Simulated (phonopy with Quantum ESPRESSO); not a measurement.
# Vibrational modes of Si

Si in the hexagonal space group P6₃/mmc. Drawn are three of the zone-centre modes. The arrows give direction and relative size of each atom's displacement. Modes computed with LDA in Quantum ESPRESSO and phonopy by finite displacements in a 1 × 1 × 1 supercell.

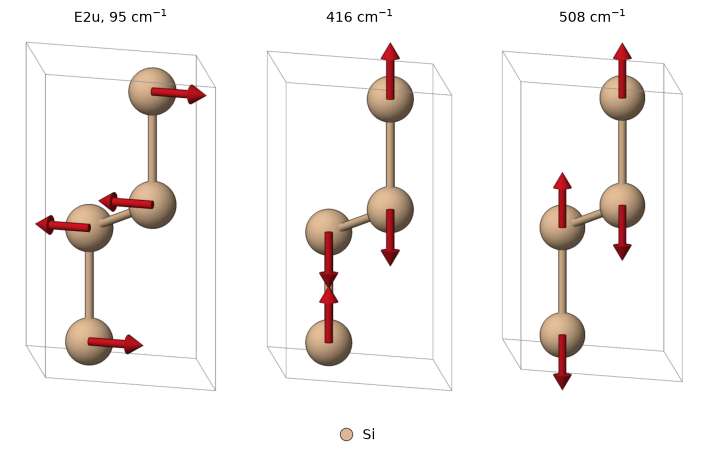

The E2u mode at 95 cm⁻¹ is twofold, so the motion can also point elsewhere. The mode at 416 cm⁻¹. The mode at 508 cm⁻¹.

This is not the usual form of Si, which has the space group Fd3̄m.

Cost of the run (Quantum ESPRESSO, forces on displaced supercells, LDA, Si, 4 atoms, k-mesh 9×9×6, supercell 1×1×1): 1.7 min of wall time on 2 threads of Arm Neoverse V2, shared host.

[This study's Quantum ESPRESSO runs used version 7.5.]
